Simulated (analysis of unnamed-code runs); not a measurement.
# Gap states of Br_Cd in a monolayer of CdBr₂

Br on a Cd site (Br_Cd) in a single layer of CdBr₂, cut from the R3̄m crystal, in a cell of 27 atoms before the defect (PBE). Dots mark filled levels, one electron each.

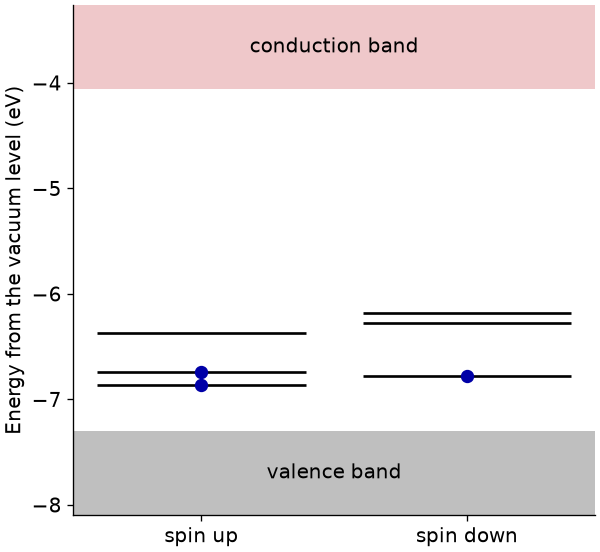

The host's gap runs from 7.30 to 4.06 eV below the vacuum, so it is 3.24 eV wide. PBE makes the gap too small as a rule. More than 0.15 eV from its edges the defect has three filled levels, 0.44 eV (spin up), 0.52 eV (spin down) and 0.56 eV (spin up) above the valence edge, and three empty ones, 0.93 eV (spin up), 1.02 eV (spin down) and 1.12 eV (spin down) above the valence edge. With a total moment of 1 μB the two spins have different levels. The neutral defect costs 2.03 eV under Br-rich and 6.00 eV under Cd-rich conditions. Only a total moment of 1 μB was run, so a state with another moment may lie lower. The layer was cut from the bulk crystal; whether it can stand alone isn't tested. These are one-particle levels of the neutral defect at the zone centre; they show where charge could go, not at which Fermi level the charge changes.

Values given without a source come from calculations.

Measured cost of this study's runs, whether or not they are used above (cutoff 420 eV), all on 4 threads of Intel Xeon Platinum 8488C (Sapphire Rapids), shared host:

| run | level | formula | atoms | k-mesh | wall time |
| --- | --- | --- | --- | --- | --- |
| cell relaxation | PBE | CdBr2 | 3 | 10×10×1 | 7.8 s |
| SCF | PBE | CdBr2 | 27 | 2×2×1 | 6.2 s |
| relaxation of atoms | PBE | CdBr2 | 27 | 2×2×1 | 39 s |
| SCF and bands | PBE | CdBr2 | 3 | 6×6×1 | 2.5 s |
| relaxation of atoms | PBE, spin-polarised | Cd8Br19 | 27 | 2×2×1 | 2.7 min |
| SCF | PBE, spin-polarised | Cd8Br19 | 27 | 2×2×1 | 4.8 min |
